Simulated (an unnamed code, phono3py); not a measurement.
## Scattering channels in BAs (F-43m), one at a time

Aim: with force constants in hand, see how mesh, solver, isotopes and boundaries change the conductivity of BAs.

What experiment has found for this phase:
- thermal conductivity 1160 W/m/K near room temperature (given in “Boron isotope effect on the thermal conductivity of boron arsenide single crystals”, 2019, arxiv:1910.02152)
- thermal conductivity 1000 W/m/K near room temperature (given in “Thermal expansion coefficient and lattice anharmonicity of cubic boron arsenide”, 2019, arxiv:1903.01668)

Program: phono3py 4.10.0. Level of theory: DFT LDA, scalar-relativistic, plane waves, PAW; PAW set soft_1; phono3py on the unnamed code's force constants. Results are calculated unless marked as measured.

### Step 1. Starting point

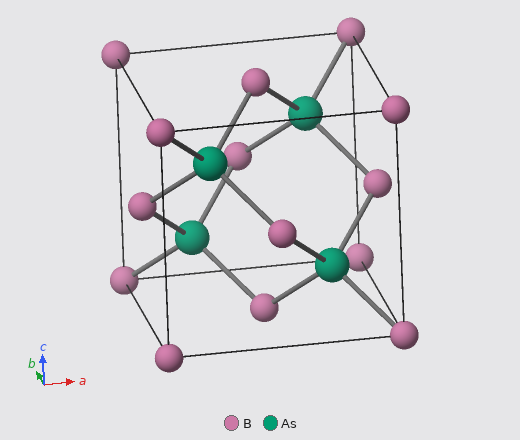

The cell as given, slightly off an axis (boron pink, arsenic teal). This picture shows the conventional cell, with its axes. Bonds to atoms that aren't drawn are left out. Some periodic images of atoms are drawn too.

Coordinates:

```cif
data_structure
_symmetry_space_group_name_H-M 'P 1'
_symmetry_Int_Tables_number 1
_cell_length_a 3.3458
_cell_length_b 3.3458
_cell_length_c 3.3458
_cell_angle_alpha 60.000
_cell_angle_beta 60.000
_cell_angle_gamma 60.000
_cell_volume 26.48
loop_
_atom_site_label
_atom_site_type_symbol
_atom_site_fract_x
_atom_site_fract_y
_atom_site_fract_z
_atom_site_occupancy
B1 B 0.00000 0.00000 0.00000 1
As2 As 0.25000 0.25000 0.25000 1
```

### Step 2. Relaxation-time solution

The base run: each mode relaxes on its own with natural isotopes, and rates are split into normal and umklapp parts.

Contents of phono3py.yaml:

```yaml
phono3py:
  version: "4.10.0"
  frequency_unit_conversion_factor: 15.633302
  symmetry_tolerance: 1.00000e-05

physical_unit:
  atomic_mass: "AMU"
  length: "angstrom"

space_group:
  type: "F-43m"
  number: 216
  Hall_symbol: "F -4 2 3"

primitive_matrix:
- [  1.000000000000000,  0.000000000000000,  0.000000000000000 ]
- [  0.000000000000000,  1.000000000000000,  0.000000000000000 ]
- [  0.000000000000000,  0.000000000000000,  1.000000000000000 ]

supercell_matrix:
- [   3,   0,   0 ]
- [   0,   3,   0 ]
- [   0,   0,   3 ]

# [primitive_cell block left out]
unit_cell:
  lattice:
  - [     0.000000000000000,     2.365830943600000,     2.365830943600000 ] # a
  - [     2.365830943600000,     0.000000000000000,     2.365830943600000 ] # b
  - [     2.365830943600000,     2.365830943600000,     0.000000000000000 ] # c
  points:
  - symbol: B # 1
    coordinates: [  0.000000000000000,  0.000000000000000,  0.000000000000000 ]
    mass: 10.810000
    reduced_to: 1
  - symbol: As # 2
    coordinates: [  0.250000000000000,  0.250000000000000,  0.250000000000000 ]
    mass: 74.921595
    reduced_to: 2

# [supercell block left out]
phonon_supercell_matrix:
- [   6,   0,   0 ]
- [   0,   6,   0 ]
- [   0,   0,   6 ]

# [phonon_primitive_cell block left out]
# [phonon_supercell block left out]
nac:
  born_effective_charge:
  - # 1 (B)
    - [ -0.539001234140878,  0.000000000000000,  0.000000000000000 ]
    - [  0.000000000000000, -0.539001234140878,  0.000000000000000 ]
    - [  0.000000000000000,  0.000000000000000, -0.539001234140878 ]
  - # 2 (As)
    - [  0.539001234140878,  0.000000000000000,  0.000000000000000 ]
    - [  0.000000000000000,  0.539001234140878,  0.000000000000000 ]
    - [  0.000000000000000,  0.000000000000000,  0.539001234140878 ]
  dielectric_constant:
    - [  9.658274412103038,  0.000000000000000,  0.000000000000000 ]
    - [  0.000000000000000,  9.658274412103037,  0.000000000000000 ]
    - [  0.000000000000000,  0.000000000000000,  9.658274412103033 ]
  unit_conversion_factor: 14.399645
```

On the command line:

```
> phono3py phono3py.yaml --mesh 23 23 23 --br --isotope --nu --ts 100 150 200 300 400 500 600 800
```

What it wrote:

```text
Rust backend (phonors) using rayon (8 threads).
Running in phono3py.load mode.
Spglib version 2.8.0
----------------------------- General settings -----------------------------
Run mode: conductivity-RTA
HDF5 data compression filter: gzip
Crystal structure was read from "phono3py.yaml".
Supercell (dim): [3 3 3]
Phonon supercell (dim-fc2): [6 6 6]
Primitive matrix:
  [1. 0. 0.]
  [0. 1. 0.]
  [0. 0. 1.]
Spacegroup: F-43m (216)
Use -v option to watch primitive cell, unit cell, and supercell structures.
NAC parameters were read from "phono3py.yaml".
fc3 was read from "fc3.hdf5".
fc2 was read from "fc2.hdf5".
----------------------------- Force constants ------------------------------
Max drift of fc3: 0.00000000 (zzz) 0.00000000 (zzz) 0.00000000 (zzz)
Max drift of fc2: 0.00000000 (yy) 0.00000000 (yy)
--------------------------- Calculation settings ---------------------------
Non-analytical term correction (NAC): True
NAC unit conversion factor:  14.39964
BZ integration: Tetrahedron-method
Temperature:  100.0  150.0  200.0  300.0  400.0 ... 800.0
Cutoff frequency: 0.01
Mesh sampling: [ 23 23 23 ]
Generating grid system ... [ 23 23 23 ]
fc3-r2q-transformation over three atoms: True
--------------------------- Phonon calculations ----------------------------
Use NAC by Gonze et al. (no real space sum in current implementation)
  PRB 50, 13035(R) (1994), PRB 55, 10355 (1997)
  G-cutoff distance: 1.39, Number of G-points: 307, Lambda: 0.45
Running harmonic phonon calculations...
-------------------- Lattice thermal conductivity (RTA) --------------------
Running heat capacity calculations...
Running velocity calculations...
Running isotope scattering calculations with tetrahedron method...
======================= Grid point 0 (1/364) =======================
q-point: ( 0.00  0.00  0.00)
Boundary mean free path (millimeter): 1000.000
Mass variance parameters: 1.35e-03 0.00e+00
Number of triplets: 364
Frequency     group velocity (x, y, z)     |gv|
   0.000   (   0.000    0.000    0.000)    0.000
   0.000   (   0.000    0.000    0.000)    0.000
   0.000   (   0.000    0.000    0.000)    0.000
  21.045   (  -0.000    0.000   -0.000)    0.000
  21.045   (   0.000   -0.000   -0.000)    0.000
  21.045   (  -0.000    0.000    0.000)    0.000
======================= Grid point 1 (2/364) =======================
q-point: ( 0.04  0.00  0.00)
Boundary mean free path (millimeter): 1000.000
Mass variance parameters: 1.35e-03 0.00e+00
Number of triplets: 1156
Frequency     group velocity (x, y, z)     |gv|
   0.739   ( -26.401   26.401   26.401)   45.728
   0.739   ( -26.401   26.401   26.401)   45.728
   1.287   ( -46.447   46.447   46.447)   80.448
  21.019   (   1.859   -1.859   -1.859)    3.220
  21.019   (   1.859   -1.859   -1.859)    3.220
  21.184   (  -0.865    0.865    0.865)    1.499
[361 grid points left out]
======================= Grid point 2943 (364/364) =======================
q-point: (-0.26  0.48  0.22)
Boundary mean free path (millimeter): 1000.000
Mass variance parameters: 1.35e-03 0.00e+00
Number of triplets: 3180
Frequency     group velocity (x, y, z)     |gv|
   6.748   (   8.710    3.247   -0.000)    9.296
   7.751   (  -2.887   17.730   -0.000)   17.964
   8.039   (   0.968  -18.646    0.000)   18.671
  18.899   (  -2.221   -1.107    0.000)    2.482
  19.259   (  -1.282    0.090    0.000)    1.285
  21.549   (   0.540   -0.958    0.000)    1.100
=================== End of collection of collisions ===================
----------- Thermal conductivity (W/m-k) with tetrahedron method -----------
#  T(K)        xx         yy         zz         yz         xz         xy
  100.0    2836.500   2836.500   2836.500     -0.000      0.000      0.000
  150.0    2346.262   2346.262   2346.262     -0.000      0.000      0.000
  200.0    1974.119   1974.119   1974.119     -0.000      0.000      0.000
  300.0    1474.888   1474.888   1474.888     -0.000      0.000      0.000
  400.0    1170.070   1170.070   1170.070     -0.000      0.000      0.000
  500.0     967.821    967.821    967.821     -0.000      0.000      0.000
  600.0     824.553    824.553    824.553     -0.000      0.000      0.000
  800.0     635.675    635.675    635.675     -0.000      0.000      0.000

Thermal conductivity related properties were written into
"kappa-m232323.hdf5".
Summary of calculation was written in "phono3py.yaml".
```

The job ended after 78 s (8 threads of Arm Neoverse V1, shared host; peak memory 0.31 GiB).

This step gave:

| Property | Result |
| --- | --- |
| κ at 300 K | 1475 W/m/K |
| κ xx, yy, zz at 300 K | 1475, 1475, 1475 W/m/K |
| normal share of three-phonon scattering at 300 K | 0.827 |

W/m/K. Kappa, by row:

```
T (K)     xx     yy     zz  yz  xz  xy
  100   2836   2836   2836   0   0   0
  150   2346   2346   2346   0   0   0
  200   1974   1974   1974   0   0   0
  300   1475   1475   1475   0   0   0
  400   1170   1170   1170   0   0   0
  500  967.8  967.8  967.8   0   0   0
  600  824.6  824.6  824.6   0   0   0
  800  635.7  635.7  635.7   0   0   0
```

The lattice thermal conductivity, xx by temperature:

| temperature (K) | lattice thermal conductivity, xx (W/m/K) |
| --- | --- |
| 100 | 2836 |
| 150 | 2346 |
| 200 | 1974 |
| 300 | 1475 |
| 400 | 1170 |
| 500 | 968 |
| 600 | 825 |
| 800 | 636 |

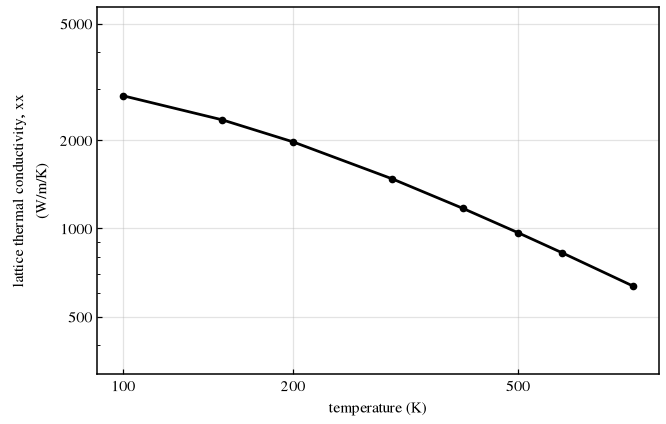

Lattice thermal conductivity, xx against temperature.

Table of mean scattering rate at 300 K by frequency:

| frequency (THz) | normal (1/ps) | umklapp (1/ps) |
| --- | --- | --- |
| 0.46 | 2.6e-4 | 1.4e-5 |
| 1.39 | 0.00198 | 1.6e-4 |
| 2.32 | 0.00689 | 0.00151 |
| 3.24 | 0.00496 | 7.5e-4 |
| 4.17 | 0.00333 | 8.0e-4 |
| 5.10 | 0.00193 | 4.2e-4 |
| 6.02 | 0.00137 | 2.6e-4 |
| 6.95 | 0.00196 | 1.2e-4 |
| 7.88 | 0.00667 | 4.9e-4 |
| 8.80 | 0.00852 | 0.00271 |
| 9.73 | 0.0139 | 0.00787 |
| 10.65 | - | - |
| 11.58 | - | - |
| 12.51 | - | - |
| 13.43 | - | - |
| 14.36 | - | - |
| 15.29 | - | - |
| 16.21 | - | - |
| 17.14 | - | - |
| 18.07 | - | - |
| 18.99 | 0.022 | 0.0105 |
| 19.92 | 0.011 | 0.00111 |
| 20.85 | 0.0022 | 0 |
| 21.77 | 0.0431 | 0.0141 |

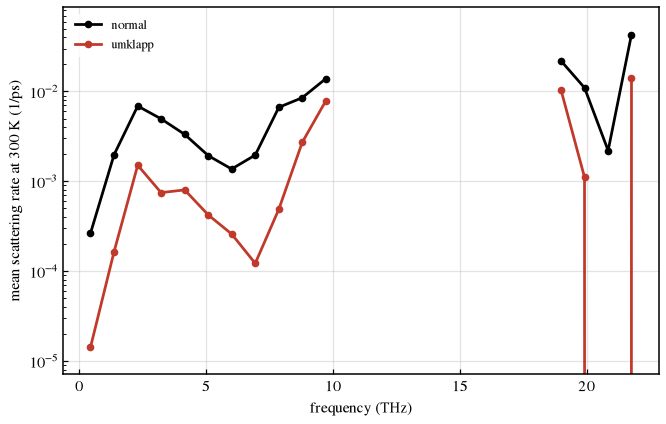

Mean scattering rate at 300 K, plotted against frequency.

The base value at 300 K is 1475 W/(m K).

The lattice thermal conductivity, xx is 1475 W/m/K at 300 K, going as T^-0.8 above 200 K.

### Step 3. Two programs, one set of constants

This step: DFT LDA, scalar-relativistic, plane waves, PAW; PAW set soft_1 (unnamed code).

The unnamed code's figure includes its coherence part. Comparison, by row:

```csv
T (K),unnamed-code RTA (W/m/K),phono3py RTA (W/m/K),difference (%)
100,2846,2836,-0.35
150,2351,2346,-0.21
200,1977,1974,-0.15
300,1477,1475,-0.14
400,1172,1170,-0.17
500,969,967.8,-0.12
600,825.5,824.6,-0.11
800,636.4,635.7,-0.11
```

### Step 4. Without isotopes, third order supercell 3×3×3, supercell 6×6×6

Leaving out the isotope term shows how much the natural mass disorder scatters.

This step: DFT LDA, scalar-relativistic, plane waves, PAW; PAW set soft_1; phono3py on the unnamed code's force constants (phono3py 4.10.0).

phono3py.yaml is that of step 2.

On the command line:

```
> phono3py phono3py.yaml --mesh 23 23 23 --br --ts 100 150 200 300 400 500 600 800
```

What it wrote:

```text
[banner, memory and clock lines left out]
Rust backend (phonors) using rayon (8 threads).
Running in phono3py.load mode.
Spglib version 2.8.0
----------------------------- General settings -----------------------------
Run mode: conductivity-RTA
HDF5 data compression filter: gzip
Crystal structure was read from "phono3py.yaml".
Supercell (dim): [3 3 3]
Phonon supercell (dim-fc2): [6 6 6]
Primitive matrix:
  [1. 0. 0.]
  [0. 1. 0.]
  [0. 0. 1.]
Spacegroup: F-43m (216)
Use -v option to watch primitive cell, unit cell, and supercell structures.
NAC parameters were read from "phono3py.yaml".
fc3 was read from "fc3.hdf5".
fc2 was read from "fc2.hdf5".
----------------------------- Force constants ------------------------------
Max drift of fc3: 0.00000000 (zzz) 0.00000000 (zzz) 0.00000000 (zzz)
Max drift of fc2: 0.00000000 (yy) 0.00000000 (yy)
--------------------------- Calculation settings ---------------------------
Non-analytical term correction (NAC): True
NAC unit conversion factor:  14.39964
BZ integration: Tetrahedron-method
Temperature:  100.0  150.0  200.0  300.0  400.0 ... 800.0
Cutoff frequency: 0.01
Mesh sampling: [ 23 23 23 ]
Generating grid system ... [ 23 23 23 ]
fc3-r2q-transformation over three atoms: True
--------------------------- Phonon calculations ----------------------------
  PRB 50, 13035(R) (1994), PRB 55, 10355 (1997)
  G-cutoff distance: 1.39, Number of G-points: 307, Lambda: 0.45
Running harmonic phonon calculations...
-------------------- Lattice thermal conductivity (RTA) --------------------
Running heat capacity calculations...
Running velocity calculations...
======================= Grid point 0 (1/364) =======================
q-point: ( 0.00  0.00  0.00)
Boundary mean free path (millimeter): 1000.000
Number of triplets: 364
Frequency     group velocity (x, y, z)     |gv|
   0.000   (   0.000    0.000    0.000)    0.000
   0.000   (   0.000    0.000    0.000)    0.000
   0.000   (   0.000    0.000    0.000)    0.000
  21.045   (  -0.000    0.000   -0.000)    0.000
  21.045   (   0.000   -0.000   -0.000)    0.000
  21.045   (  -0.000    0.000    0.000)    0.000
======================= Grid point 1 (2/364) =======================
q-point: ( 0.04  0.00  0.00)
Boundary mean free path (millimeter): 1000.000
Number of triplets: 1156
Frequency     group velocity (x, y, z)     |gv|
   0.739   ( -26.401   26.401   26.401)   45.728
   0.739   ( -26.401   26.401   26.401)   45.728
   1.287   ( -46.447   46.447   46.447)   80.448
  21.019   (   1.859   -1.859   -1.859)    3.220
  21.019   (   1.859   -1.859   -1.859)    3.220
  21.184   (  -0.865    0.865    0.865)    1.499
[361 grid points left out]
======================= Grid point 2943 (364/364) =======================
q-point: (-0.26  0.48  0.22)
Boundary mean free path (millimeter): 1000.000
Number of triplets: 3180
Frequency     group velocity (x, y, z)     |gv|
   6.748   (   8.710    3.247   -0.000)    9.296
   7.751   (  -2.887   17.730   -0.000)   17.964
   8.039   (   0.968  -18.646    0.000)   18.671
  18.899   (  -2.221   -1.107    0.000)    2.482
  19.259   (  -1.282    0.090    0.000)    1.285
  21.549   (   0.540   -0.958    0.000)    1.100
=================== End of collection of collisions ===================
----------- Thermal conductivity (W/m-k) with tetrahedron method -----------
#  T(K)        xx         yy         zz         yz         xz         xy
  100.0    4501.605   4501.605   4501.605     -0.000      0.000      0.000
  150.0    3318.406   3318.406   3318.406     -0.000      0.000      0.000
  200.0    2616.314   2616.314   2616.314     -0.000      0.000      0.000
  300.0    1830.166   1830.166   1830.166     -0.000      0.000      0.000
  400.0    1403.490   1403.490   1403.490     -0.000      0.000      0.000
  500.0    1136.206   1136.206   1136.206     -0.000      0.000      0.000
  600.0     953.470    953.470    953.470     -0.000      0.000      0.000
  800.0     720.389    720.389    720.389     -0.000      0.000      0.000

Thermal conductivity related properties were written into
"kappa-m232323.hdf5".
Summary of calculation was written in "phono3py.yaml".
```

Run time: 71 s. Hardware: 8 threads; peak memory 0.31 GiB; 8.8 min of CPU time.

This step gave:

* κ at 300 K: 1830 W/m/K
* κ xx, yy, zz at 300 K: 1830, 1830, 1830 W/m/K

W/m/K. Kappa, by row:

| T (K) | xx | yy | zz | yz | xz | xy |
| --- | --- | --- | --- | --- | --- | --- |
| 100 | 4502 | 4502 | 4502 | 0 | 0 | 0 |
| 150 | 3318 | 3318 | 3318 | 0 | 0 | 0 |
| 200 | 2616 | 2616 | 2616 | 0 | 0 | 0 |
| 300 | 1830 | 1830 | 1830 | 0 | 0 | 0 |
| 400 | 1403 | 1403 | 1403 | 0 | 0 | 0 |
| 500 | 1136 | 1136 | 1136 | 0 | 0 | 0 |
| 600 | 953.5 | 953.5 | 953.5 | 0 | 0 | 0 |
| 800 | 720.4 | 720.4 | 720.4 | 0 | 0 | 0 |

κ at 300 K goes from 1475 in the base run to 1830 W/(m K).

### Step 5. Another q-mesh, third order supercell 3×3×3, supercell 6×6×6

The q-mesh of the transport sums changes, with the same scattering terms.

phono3py.yaml is that of step 4.

On the command line:

```
> phono3py phono3py.yaml --mesh 5 5 5 --br --isotope --ts 100 300 600
```

What it wrote:

```text
[banner, memory and clock lines left out]
Rust backend (phonors) using rayon (8 threads).
Running in phono3py.load mode.
Spglib version 2.8.0
----------------------------- General settings -----------------------------
Run mode: conductivity-RTA
HDF5 data compression filter: gzip
Crystal structure was read from "phono3py.yaml".
Supercell (dim): [3 3 3]
Phonon supercell (dim-fc2): [6 6 6]
Primitive matrix:
  [1. 0. 0.]
  [0. 1. 0.]
  [0. 0. 1.]
Spacegroup: F-43m (216)
Use -v option to watch primitive cell, unit cell, and supercell structures.
NAC parameters were read from "phono3py.yaml".
fc3 was read from "fc3.hdf5".
fc2 was read from "fc2.hdf5".
----------------------------- Force constants ------------------------------
Max drift of fc3: 0.00000000 (zzz) 0.00000000 (zzz) 0.00000000 (zzz)
Max drift of fc2: 0.00000000 (yy) 0.00000000 (yy)
--------------------------- Calculation settings ---------------------------
Non-analytical term correction (NAC): True
NAC unit conversion factor:  14.39964
BZ integration: Tetrahedron-method
Temperature:  100.0  300.0  600.0
Cutoff frequency: 0.01
Mesh sampling: [ 5 5 5 ]
Generating grid system ... [ 5 5 5 ]
fc3-r2q-transformation over three atoms: True
--------------------------- Phonon calculations ----------------------------
  PRB 50, 13035(R) (1994), PRB 55, 10355 (1997)
  G-cutoff distance: 1.39, Number of G-points: 307, Lambda: 0.45
Running harmonic phonon calculations...
-------------------- Lattice thermal conductivity (RTA) --------------------
Running heat capacity calculations...
Running velocity calculations...
Running isotope scattering calculations with tetrahedron method...
======================= Grid point 0 (1/10) =======================
q-point: ( 0.00  0.00  0.00)
Boundary mean free path (millimeter): 1000.000
Mass variance parameters: 1.35e-03 0.00e+00
Number of triplets: 10
Frequency     group velocity (x, y, z)     |gv|
   0.000   (   0.000    0.000    0.000)    0.000
   0.000   (   0.000    0.000    0.000)    0.000
   0.000   (   0.000    0.000    0.000)    0.000
  21.045   (  -0.000    0.000   -0.000)    0.000
  21.045   (   0.000   -0.000   -0.000)    0.000
  21.045   (  -0.000    0.000    0.000)    0.000
======================= Grid point 1 (2/10) =======================
q-point: ( 0.20  0.00  0.00)
Boundary mean free path (millimeter): 1000.000
Mass variance parameters: 1.35e-03 0.00e+00
Number of triplets: 19
Frequency     group velocity (x, y, z)     |gv|
   2.925   ( -16.014   16.014   16.014)   27.738
   2.925   ( -16.014   16.014   16.014)   27.738
   5.570   ( -37.872   37.872   37.872)   65.597
  20.655   (   4.022   -4.022   -4.022)    6.966
  20.655   (   4.022   -4.022   -4.022)    6.966
  21.291   (  -0.700    0.700    0.700)    1.212
[7 grid points left out]
======================= Grid point 40 (10/10) =======================
q-point: ( 0.60  0.40  0.20)
Boundary mean free path (millimeter): 1000.000
Mass variance parameters: 1.35e-03 0.00e+00
Number of triplets: 39
Frequency     group velocity (x, y, z)     |gv|
   6.305   (  -0.000    0.463   18.164)   18.170
   7.151   (  -0.000   25.786    8.454)   27.136
   8.279   (   0.000  -12.635    6.943)   14.417
  19.123   (  -0.000   -2.879   -8.179)    8.671
  19.370   (   0.000    0.193   -5.435)    5.438
  21.527   (   0.000   -3.874    2.653)    4.696
=================== End of collection of collisions ===================
----------- Thermal conductivity (W/m-k) with tetrahedron method -----------
#  T(K)        xx         yy         zz         yz         xz         xy
  100.0    2409.039   2409.039   2409.039     -0.000     -0.000      0.000
  300.0    2263.893   2263.893   2263.893     -0.000     -0.000      0.000
  600.0    1521.966   1521.966   1521.966     -0.000     -0.000      0.000

Thermal conductivity related properties were written into
"kappa-m555.hdf5".
Summary of calculation was written in "phono3py.yaml".
```

Wall time 2 s (8 threads); peak memory 0.31 GiB.

This step gave:

```
κ at 300 K            : 2264 W/m/K
κ xx, yy, zz at 300 K : 2264, 2264, 2264 W/m/K
```

W/m/K. Kappa, by row:

```csv
T (K),xx,yy,zz,yz,xz,xy
100,2409,2409,2409,0,0,0
300,2264,2264,2264,0,0,0
600,1522,1522,1522,0,0,0
```

This mesh is too coarse for the transport sums: κ at 300 K comes out at 2264 against 1475 W/(m K) in the base run.

(Continued in part 2 of 5.)

[Logs are printed without paths, hosts, clocks, repeated set-up lines and the standing remarks that a program may print on its own settings, such as how far it seeks lower states.]

[Hosts, paths, dates, database ids (printed as entryN), source tags and the programs' standing remarks are cut or masked in the printed files.]

[A step with changed settings may run another functional than the one named; its input shows which.]
